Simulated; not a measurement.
**C2H5BFN: one molecule under many settings**

Aim: run C2H5BFN under a spread of inputs, and see what each costs and gives.

Computed with an electronic-structure code, Gaussian basis. Level: the settings change from run to run.

### 1 The molecule

The structure was relaxed beforehand with PBE0-D4 in a triple-zeta def2 set.

10 atoms, charge 0, spin multiplicity 1.

Atoms are counted from 1 here; the program's logs count them from 0.

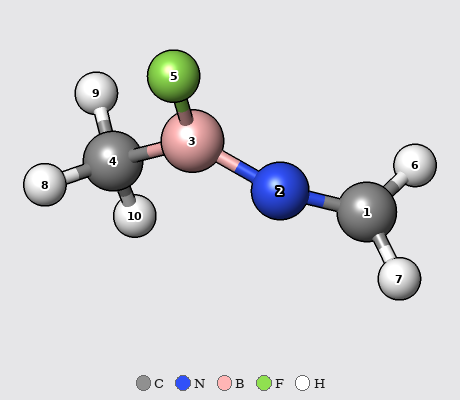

The geometry (carbon grey, nitrogen blue, boron pink, fluorine green, hydrogen white); atoms are numbered from 1 in the order of the file.

Geometry (Å):

```xyz
10
charge 0, multiplicity 1
C     0.50946    1.55759    1.28992
N    -0.16122    0.72169    0.66616
B    -0.63783   -0.03424   -0.39236
C     0.01147   -1.39012   -0.83193
F    -1.74997    0.39501   -1.01494
H     1.21847    2.23413    0.79547
H     0.42091    1.66107    2.37738
H    -0.71815   -2.20166   -0.74991
H     0.29705   -1.33612   -1.88740
H     0.89301   -1.65856   -0.24949
```

### 2 SPW92/ANO-RCC-VTZP

Set apart from the defaults: high accuracy.

Contents of in.yaml:

```yaml
crystal:
  periodic: [false, false, false]
  atoms:
    - {symbol: C, position_ang: [0.509458, 1.557594, 1.289921]}
    - {symbol: N, position_ang: [-0.161222, 0.721689, 0.666161]}
    - {symbol: B, position_ang: [-0.637830, -0.034239, -0.392355]}
    - {symbol: C, position_ang: [0.011471, -1.390116, -0.831934]}
    - {symbol: F, position_ang: [-1.749972, 0.395012, -1.014944]}
    - {symbol: H, position_ang: [1.218470, 2.234127, 0.795467]}
    - {symbol: H, position_ang: [0.420915, 1.661069, 2.377380]}
    - {symbol: H, position_ang: [-0.718151, -2.201661, -0.749911]}
    - {symbol: H, position_ang: [0.297050, -1.336117, -1.887400]}
    - {symbol: H, position_ang: [0.893013, -1.658558, -0.249487]}
basis:
  gaussian: {orbitals: ANO-RCC-VTZP}
hamiltonian: {xc: {name: SPW92}}
accuracy: high
output: {forces: true}
```

Started as:

```
> dft run in.yaml --threads 2 --pin off --events-out ev --progress --plain --max-ram 4352MiB
```

Log:

```text
Functional definition: SPW92
  name "SPW92"
  cite "Dirac, Proc. Camb. Phil. Soc. 26, 376 (1930) doi:10.1017/S0305004100016108"
  cite "Slater, Phys. Rev. 81, 385 (1951) doi:10.1103/PhysRev.81.385"
  cite "Perdew & Wang, Phys. Rev. B 45, 13244 (1992) doi:10.1103/PhysRevB.45.13244"
  exchange = slater_x
  correlation = pw_c
4239 factors; integrals over basis functions are off by at most 2.9e-9 eV
mean field evaluation 1: about -6976.0401 eV, gradient 8.4e1 eV
mean field evaluation 2: about -6949.7872 eV, gradient 1.3e2 eV
mean field evaluation 4: about -6990.3429 eV, gradient 1.1e1 eV
mean field evaluation 8: about -6990.6009 eV, gradient 2.5e-1 eV
mean field evaluation 16: about -6990.6011 eV, gradient 1.5e-5 eV
mean field -6990.60107713 eV, -256.8998511849 hartree, gradient 2.4e-8 eV, S^2 0.000000; 0 other end points of the search recorded, 0 dependent functions left out
the calculation of the forces begins
reference -6990.60108346 eV, -256.8998514176 hartree; 19, 19 occupied and 201, 201 virtual orbitals, 4239 factors
Total energy: -6990.60108346 eV, -256.8998514176 hartree
Relativity: scalar
Atom 0 at     0.509458     1.557594     1.289921 Å, force    -0.069488    -0.075573    -0.001467 eV/Å
Atom 1 at    -0.161222     0.721689     0.666161 Å, force    -0.171051    -0.279270    -0.416294 eV/Å
Atom 2 at    -0.637830    -0.034239    -0.392355 Å, force     0.106131    -0.082756     0.100756 eV/Å
Atom 3 at     0.011471    -1.390116    -0.831934 Å, force    -0.197162     0.477582     0.186310 eV/Å
Atom 4 at    -1.749972     0.395012    -1.014944 Å, force     0.079907    -0.025143     0.053574 eV/Å
Atom 5 at     1.218470     2.234127     0.795467 Å, force     0.199367     0.186470    -0.167876 eV/Å
Atom 6 at     0.420915     1.661069     2.377380 Å, force    -0.036488     0.019572     0.329651 eV/Å
Atom 7 at    -0.718151    -2.201661    -0.749911 Å, force    -0.182871    -0.182325     0.020661 eV/Å
Atom 8 at     0.297050    -1.336117    -1.887400 Å, force     0.057188     0.025344    -0.250747 eV/Å
Atom 9 at     0.893013    -1.658558    -0.249487 Å, force     0.214468    -0.063902     0.145432 eV/Å
Dipole moment:     0.432432     0.121998     0.254829 e Å
```

Wall time 3.1 min (2 threads of AMD EPYC 7B13, shared host); peak memory 1.6 GiB.

Largest force 0.549 eV/Å, dipole 2.48 D.

### 3 CAM-B3LYP/def2-SVP

Set apart from the defaults: atoms shaken by 0.03 Å.

Contents of in.yaml:

```yaml
crystal:
  periodic: [false, false, false]
  atoms:
    - {symbol: C, position_ang: [0.503178, 1.528838, 1.293922]}
    - {symbol: N, position_ang: [-0.149597, 0.755430, 0.606877]}
    - {symbol: B, position_ang: [-0.624629, -0.000672, -0.419751]}
    - {symbol: C, position_ang: [0.000770, -1.386377, -0.864013]}
    - {symbol: F, position_ang: [-1.723371, 0.430476, -0.984475]}
    - {symbol: H, position_ang: [1.219877, 2.234301, 0.811302]}
    - {symbol: H, position_ang: [0.409219, 1.704338, 2.406071]}
    - {symbol: H, position_ang: [-0.705053, -2.214314, -0.727630]}
    - {symbol: H, position_ang: [0.341293, -1.321216, -1.893423]}
    - {symbol: H, position_ang: [0.901814, -1.692293, -0.312697]}
basis:
  gaussian: {orbitals: def2-SVP}
hamiltonian: {xc: {name: CAM-B3LYP}}
output: {forces: true}
```

The command is unchanged.

Log:

```text
Functional definition: CAM-B3LYP
  name "CAM-B3LYP"
  cite "Yanai, Tew & Handy, Chem. Phys. Lett. 393, 51 (2004) doi:10.1016/j.cplett.2004.06.011"
  cite "Iikura, Tsuneda, Yanai & Hirao, J. Chem. Phys. 115, 3540 (2001) doi:10.1063/1.1383587"
  cite "Becke, Phys. Rev. A 38, 3098 (1988) doi:10.1103/PhysRevA.38.3098"
  cite "Lee, Yang & Parr, Phys. Rev. B 37, 785 (1988) doi:10.1103/PhysRevB.37.785"
  cite "Vosko, Wilk & Nusair, Can. J. Phys. 58, 1200 (1980) doi:10.1139/p80-159"
  parameter alpha = 0.19
  parameter beta = 0.46
  parameter omega = 0.33/bohr
  parameter ac = 0.81
  # Exact exchange under (alpha + beta erf(omega r))/r, Becke's under what is left of 1/r.
  exchange = (1 - alpha - beta)*b88_x + beta*b88_x_sr(omega) + alpha*exact_x + beta*exact_x_lr(omega)
  correlation = (1 - ac)*vwn5_c + ac*lyp_c
964 factors; integrals over basis functions are off by at most 1.1e-3 eV
263 factors; integrals over basis functions are off by at most 1.3e-5 eV
mean field evaluation 1: about -7026.0826 eV, gradient 5.3e1 eV
mean field evaluation 2: about -7025.6861 eV, gradient 5.6e1 eV
mean field evaluation 4: about -7032.0343 eV, gradient 2.2e0 eV
mean field evaluation 8: about -7032.2290 eV, gradient 2.3e-1 eV
mean field evaluation 16: about -7032.2291 eV, gradient 3.5e-5 eV
mean field -7032.22905802 eV, -258.4296512660 hartree, gradient 3.5e-5 eV, S^2 0.000000; 0 other end points of the search recorded, 0 dependent functions left out
the calculation of the forces begins
reference -7032.22916510 eV, -258.4296552015 hartree; 19, 19 occupied and 76, 76 virtual orbitals, 964 factors
Total energy: -7032.22916510 eV, -258.4296552015 hartree
Atom 0 at     0.503178     1.528838     1.293922 Å, force     1.047846     2.012378     0.907443 eV/Å
Atom 1 at    -0.149597     0.755430     0.606877 Å, force    -0.082965    -0.685410     0.522445 eV/Å
Atom 2 at    -0.624629    -0.000672    -0.419751 Å, force     0.569808    -1.356807     0.054736 eV/Å
Atom 3 at     0.000770    -1.386377    -0.864013 Å, force     0.448752     0.204584     0.702586 eV/Å
Atom 4 at    -1.723371     0.430476    -0.984475 Å, force    -1.368291     0.394295    -1.009535 eV/Å
Atom 5 at     1.219877     2.234301     0.811302 Å, force     0.052174    -0.138824     0.197253 eV/Å
Atom 6 at     0.409219     1.704338     2.406071 Å, force    -0.165916    -0.553191    -0.636232 eV/Å
Atom 7 at    -0.705053    -2.214314    -0.727630 Å, force    -0.275964    -0.005940    -0.317600 eV/Å
Atom 8 at     0.341293    -1.321216    -1.893423 Å, force    -0.223183    -0.113028    -0.684712 eV/Å
Atom 9 at     0.901814    -1.692293    -0.312697 Å, force    -0.002261     0.241944     0.263616 eV/Å
Dipole moment:     0.392236     0.130122     0.248723 e Å
```

It took 1.8 s on 2 threads of AMD EPYC 7B13, shared host.

Largest force 2.444 eV/Å, dipole 2.32 D.

### 4 BHLYP/cc-pVTZ-DK

Options: charge -1, multiplicity 2, atoms shaken by 0.08 Å, a grid of angular degree 47, D3(BJ) dispersion, high accuracy, the search for lower states set to full.

Contents of in.yaml:

```yaml
crystal:
  periodic: [false, false, false]
  atoms:
    - {symbol: C, position_ang: [0.509516, 1.731477, 1.284163]}
    - {symbol: N, position_ang: [-0.236649, 0.799212, 0.699011]}
    - {symbol: B, position_ang: [-0.699830, -0.054445, -0.375585]}
    - {symbol: C, position_ang: [-0.010260, -1.549329, -0.682079]}
    - {symbol: F, position_ang: [-1.706856, 0.277823, -1.036616]}
    - {symbol: H, position_ang: [1.237777, 2.168693, 0.970784]}
    - {symbol: H, position_ang: [0.224292, 1.597143, 2.475358]}
    - {symbol: H, position_ang: [-0.698230, -2.258425, -0.676668]}
    - {symbol: H, position_ang: [0.459312, -1.200407, -1.879566]}
    - {symbol: H, position_ang: [0.873137, -1.798554, -0.152373]}
basis:
  gaussian: {orbitals: cc-pVTZ-DK, final_grid: {core_spheres: 20, valence_spheres: 16, degree: 47}}
total_charge: -1
magnetization: {spin_polarized: true, initial_magnetization: 1}
hamiltonian: {xc: {name: BHLYP}, dispersion: d3bj}
accuracy: high
scf: {lower_state_search: full}
output: {forces: true}
```

Launched as before.

Log:

```text
Functional definition: BHLYP
  name "BHLYP"
  cite "Becke, J. Chem. Phys. 98, 1372 (1993) doi:10.1063/1.464304"
  cite "Becke, Phys. Rev. A 38, 3098 (1988) doi:10.1103/PhysRevA.38.3098"
  cite "Lee, Yang & Parr, Phys. Rev. B 37, 785 (1988) doi:10.1103/PhysRevB.37.785"
  parameter a = 0.5
  exchange = (1 - a)*b88_x + a*exact_x
  correlation = lyp_c
3895 factors; integrals over basis functions are off by at most 2.2e-8 eV
mean field evaluation 1: about -7034.9948 eV, gradient 3.2e1 eV
mean field evaluation 2: about -7035.1038 eV, gradient 3.2e1 eV
mean field evaluation 4: about -7039.9457 eV, gradient 6.9e0 eV
mean field evaluation 8: about -7040.1516 eV, gradient 4.4e-1 eV
mean field evaluation 16: about -7040.1536 eV, gradient 4.7e-3 eV
mean field evaluation 32: about -7040.1536 eV, gradient 7.9e-7 eV
mean field evaluation 64: about -7040.1536 eV, gradient 1.1e-3 eV
mean field evaluation 96: about -7040.1529 eV, gradient 1.5e-1 eV
mean field evaluation 128: about -7039.6571 eV, gradient 8.2e0 eV
mean field evaluation 160: about -7040.1536 eV, gradient 8.1e-8 eV
mean field evaluation 192: about -7040.1536 eV, gradient 5.8e-3 eV
mean field -7040.15362863 eV, -258.7208738646 hartree, gradient 6.8e-8 eV, S^2 0.759154; 5 other end points of the search recorded, 0 dependent functions left out
the calculation of the forces begins
reference -7040.15366020 eV, -258.7208750247 hartree; 20, 19 occupied and 200, 201 virtual orbitals, 3895 factors
Total energy: -7040.35654778 eV, -258.7283310058 hartree
Relativity: scalar
Atom 0 at     0.509516     1.731477     1.284163 Å, force   -10.139098    -5.893468     7.536686 eV/Å
Atom 1 at    -0.236649     0.799212     0.699011 Å, force    -1.082099    -2.550515    -4.314109 eV/Å
Atom 2 at    -0.699830    -0.054445    -0.375585 Å, force     6.551554     0.481357     6.691887 eV/Å
Atom 3 at    -0.010260    -1.549329    -0.682079 Å, force     2.953785     6.301745    -3.678512 eV/Å
Atom 4 at    -1.706856     0.277823    -1.036616 Å, force    -4.487403     0.738641    -3.353209 eV/Å
Atom 5 at     1.237777     2.168693     0.970784 Å, force     8.407604     4.763021    -3.492869 eV/Å
Atom 6 at     0.224292     1.597143     2.475358 Å, force     1.708143     1.361167    -2.478389 eV/Å
Atom 7 at    -0.698230    -2.258425    -0.676668 Å, force    -2.694227    -3.400431    -0.681772 eV/Å
Atom 8 at     0.459312    -1.200407    -1.879566 Å, force    -1.583872    -1.810441     3.125564 eV/Å
Atom 9 at     0.873137    -1.798554    -0.152373 Å, force     0.365613     0.008924     0.644724 eV/Å
Dipole moment:    -0.139515    -0.599724    -0.583218 e Å
```

Wall time 71 s (2 threads of AMD EPYC 7B13, shared host); peak memory 1.5 GiB.

Largest force 13.940 eV/Å, ⟨S²⟩ 0.759.

### 5 revPBE/def2-TZVPP

Set apart from the defaults: atoms shaken by 0.08 Å, finite nuclei, D3(BJ) with three-body dispersion.

Contents of in.yaml:

```yaml
crystal:
  periodic: [false, false, false]
  atoms:
    - {symbol: C, position_ang: [0.635215, 1.461173, 1.290911]}
    - {symbol: N, position_ang: [-0.122799, 0.813270, 0.647790]}
    - {symbol: B, position_ang: [-0.624508, -0.009634, -0.365439]}
    - {symbol: C, position_ang: [-0.089455, -1.472020, -0.813312]}
    - {symbol: F, position_ang: [-1.867593, 0.511547, -1.021252]}
    - {symbol: H, position_ang: [1.212876, 2.343530, 0.735727]}
    - {symbol: H, position_ang: [0.408733, 1.585498, 2.442796]}
    - {symbol: H, position_ang: [-0.843806, -2.166206, -0.864507]}
    - {symbol: H, position_ang: [0.345471, -1.390312, -1.705677]}
    - {symbol: H, position_ang: [1.031232, -1.800081, -0.274362]}
basis:
  gaussian: {orbitals: def2-TZVPP, nuclear_model: gaussian}
hamiltonian: {xc: {name: revPBE}, dispersion: d3bjatm}
```

The command is unchanged.

Log:

```text
Functional definition: revPBE
  name "revPBE"
  cite "Zhang & Yang, Phys. Rev. Lett. 80, 890 (1998) doi:10.1103/PhysRevLett.80.890"
  cite "Perdew, Burke & Ernzerhof, Phys. Rev. Lett. 77, 3865 (1996) doi:10.1103/PhysRevLett.77.3865"
  parameter kappa = 1.245
  parameter beta = 0.06672455060314922
  exchange = pbe_x(kappa = kappa, mu = beta*pi^2/3)
  correlation = pbe_c(beta = beta)
1135 factors; their error is unknown
mean field evaluation 1: about -7024.6272 eV, gradient 8.5e1 eV
mean field evaluation 2: about -6995.6700 eV, gradient 1.3e2 eV
mean field evaluation 4: about -7039.1922 eV, gradient 1.4e1 eV
mean field evaluation 8: about -7039.5713 eV, gradient 2.7e-1 eV
mean field evaluation 16: about -7039.5507 eV, gradient 1.4e-3 eV
mean field -7039.55067965 eV, -258.6987158982 hartree, gradient 5.4e-5 eV, S^2 0.000000; 0 other end points of the search recorded, 0 dependent functions left out
reference -7039.55073821 eV, -258.6987180505 hartree; 19, 19 occupied and 206, 206 virtual orbitals, 1135 factors
Total energy: -7039.95215534 eV, -258.7134698578 hartree
```

Run time: 2.1 s. Hardware: 2 threads of AMD EPYC 7B13, shared host; peak memory 0.25 GiB.

### 6 r2SCANh/ANO-RCC-VTZP

This run has atoms shaken by 0.08 Å, high accuracy.

Contents of in.yaml:

```yaml
crystal:
  periodic: [false, false, false]
  atoms:
    - {symbol: C, position_ang: [0.595871, 1.542585, 1.401987]}
    - {symbol: N, position_ang: [-0.014025, 0.687079, 0.648175]}
    - {symbol: B, position_ang: [-0.627986, -0.032486, -0.198311]}
    - {symbol: C, position_ang: [0.062685, -1.405131, -0.886219]}
    - {symbol: F, position_ang: [-1.744549, 0.421581, -0.934182]}
    - {symbol: H, position_ang: [1.378890, 2.272288, 0.742702]}
    - {symbol: H, position_ang: [0.294451, 1.686104, 2.400426]}
    - {symbol: H, position_ang: [-0.669179, -2.187481, -0.839577]}
    - {symbol: H, position_ang: [0.254048, -1.391003, -1.908743]}
    - {symbol: H, position_ang: [1.003083, -1.639037, -0.234850]}
basis:
  gaussian: {orbitals: ANO-RCC-VTZP}
hamiltonian: {xc: {name: r2SCANh}}
accuracy: high
output: {forces: true}
```

Same command.

Log:

```text
Functional definition: r2SCANh
  name "r2SCANh"
  cite "Bursch, Neugebauer, Ehlert & Grimme, J. Chem. Phys. 156, 134105 (2022) doi:10.1063/5.0086040"
  cite "Furness, Kaplan, Ning, Perdew & Sun, J. Phys. Chem. Lett. 11, 8208 (2020) doi:10.1021/acs.jpclett.0c02405"
  cite "Furness, Kaplan, Ning, Perdew & Sun, J. Phys. Chem. Lett. 11, 9248 (2020) doi:10.1021/acs.jpclett.0c03077"
  parent r2scan
  parameter a = 0.1
  parameter k0 = 0.174
  parameter k1 = 0.065
  parameter a1 = 4.9479
  exchange = (1 - a)*r2scan_x(k0 = k0, k1 = k1, a1 = a1) + a*exact_x
  correlation = r2scan_c
4241 factors; integrals over basis functions are off by at most 3.4e-9 eV
mean field evaluation 1: about -7032.1081 eV, gradient 7.1e1 eV
mean field evaluation 2: about -7019.8945 eV, gradient 9.7e1 eV
mean field evaluation 4: about -7042.2555 eV, gradient 6.4e0 eV
mean field evaluation 8: about -7042.4085 eV, gradient 1.0e0 eV
mean field evaluation 16: about -7042.4102 eV, gradient 1.5e-4 eV
mean field -7042.41023349 eV, -258.8038025636 hartree, gradient 3.2e-8 eV, S^2 0.000000; 0 other end points of the search recorded, 0 dependent functions left out
the calculation of the forces begins
reference -7042.41023503 eV, -258.8038026201 hartree; 19, 19 occupied and 201, 201 virtual orbitals, 4241 factors
Total energy: -7042.41023503 eV, -258.8038026201 hartree
Relativity: scalar
Atom 0 at     0.595871     1.542585     1.401987 Å, force     0.184075    -0.590099    -6.078166 eV/Å
Atom 1 at    -0.014025     0.687079     0.648175 Å, force     3.447010     5.407466     6.120552 eV/Å
Atom 2 at    -0.627986    -0.032486    -0.198311 Å, force    -2.206619    -3.941302    -7.007993 eV/Å
Atom 3 at     0.062685    -1.405131    -0.886219 Å, force     0.367855     0.922246     4.286795 eV/Å
Atom 4 at    -1.744549     0.421581    -0.934182 Å, force     1.087935    -0.301538     1.457363 eV/Å
Atom 5 at     1.378890     2.272288     0.742702 Å, force    -1.929440    -1.738067     2.533573 eV/Å
Atom 6 at     0.294451     1.686104     2.400426 Å, force     0.240161     0.193788     1.302349 eV/Å
Atom 7 at    -0.669179    -2.187481    -0.839577 Å, force    -0.293718    -0.771504     0.622567 eV/Å
Atom 8 at     0.254048    -1.391003    -1.908743 Å, force     0.757240     0.857524    -1.719481 eV/Å
Atom 9 at     1.003083    -1.639037    -0.234850 Å, force    -1.654499    -0.038514    -1.517558 eV/Å
Dipole moment:     0.435395     0.254511     0.492074 e Å
```

Run time: 4 min. Hardware: 2 threads of AMD EPYC 7B13, shared host; peak memory 1.8 GiB.

Largest force 8.865 eV/Å, dipole 3.38 D.

### 7 B97M-V/def2-SVPD

This run has atoms shaken by 0.08 Å, density fitting with def2-universal-jkfit, high accuracy.

Contents of in.yaml:

```yaml
crystal:
  periodic: [false, false, false]
  atoms:
    - {symbol: C, position_ang: [0.507126, 1.475302, 1.263070]}
    - {symbol: N, position_ang: [-0.239232, 0.768760, 0.658862]}
    - {symbol: B, position_ang: [-0.656629, -0.040498, -0.292020]}
    - {symbol: C, position_ang: [0.099598, -1.531037, -0.830579]}
    - {symbol: F, position_ang: [-1.713687, 0.377642, -1.134422]}
    - {symbol: H, position_ang: [1.399592, 2.279485, 0.934289]}
    - {symbol: H, position_ang: [0.351237, 1.556898, 2.272158]}
    - {symbol: H, position_ang: [-0.734841, -2.129502, -0.851757]}
    - {symbol: H, position_ang: [0.241446, -1.401705, -1.964576]}
    - {symbol: H, position_ang: [0.890362, -1.725918, -0.210024]}
basis:
  gaussian: {orbitals: def2-SVPD, fitting: {mean_field: def2-universal-jkfit}}
hamiltonian: {xc: {name: B97M-V}}
accuracy: high
```

The command is unchanged.

Log:

```text
Functional definition: B97M-V
  name "B97M-V"
  cite "Mardirossian & Head-Gordon, J. Chem. Phys. 142, 074111 (2015) doi:10.1063/1.4907719"
  cite "Becke, J. Chem. Phys. 107, 8554 (1997) doi:10.1063/1.475007"
  cite "Vydrov & Van Voorhis, J. Chem. Phys. 133, 244103 (2010) doi:10.1063/1.3521275"
  # Of w^i u^j: cxij and so on, Table III.
  parameter cx00 = 1.000
  parameter cx01 = 1.308
  parameter cx02 = 1.901
  parameter cx10 = 0.416
  parameter cx11 = 3.070
  parameter css00 = 1.000
  parameter css02 = -1.855
  parameter css10 = -5.668
  parameter css32 = -20.497
  parameter css42 = -20.364
  parameter cos00 = 1.000
  parameter cos01 = 1.573
  parameter cos03 = -6.298
  parameter cos10 = 2.535
  parameter cos32 = -6.427
  parameter b = 6.0
  parameter c = 0.01
  gx(w, u) = cx00 + cx01*u + cx02*u^2 + (cx10 + cx11*u)*w
  gss(w, u) = css00 + css02*u^2 + css10*w + (css32*w^3 + css42*w^4)*u^2
  gos(w, u) = cos00 + cos01*u + cos03*u^3 + cos10*w + cos32*w^3*u^2
  exchange = spin_sum(e_x_unif_s*gx(b97_w, b97_u_x))
  correlation = spin_sum(e_c_pw_mod_same_spin*gss(b97_w, b97_u_same))
      + integral(e_c_pw_mod_opposite_spin*gos(b97_w_opposite, b97_u_opposite)) + vv10(b, c)
469 factors; integrals over basis functions are off by at most 3.3e-1 eV
mean field evaluation 1: about -7024.0539 eV, gradient 6.4e1 eV
mean field evaluation 2: about -7013.1303 eV, gradient 9.1e1 eV
mean field evaluation 4: about -7032.8322 eV, gradient 5.7e0 eV
mean field evaluation 8: about -7032.9060 eV, gradient 1.5e-1 eV
mean field evaluation 16: about -7032.9061 eV, gradient 9.2e-6 eV
mean field -7032.90611031 eV, -258.4545324788 hartree, gradient 9.6e-8 eV, S^2 0.000000; 0 other end points of the search recorded, 0 dependent functions left out
reference -7032.90611735 eV, -258.4545327376 hartree; 19, 19 occupied and 124, 124 virtual orbitals, 469 factors
Total energy: -7032.90611735 eV, -258.4545327376 hartree
```

It took 24 s on 2 threads of AMD EPYC 7B13, shared host; peak memory 0.48 GiB.

(Continued in part 2 of 2.)
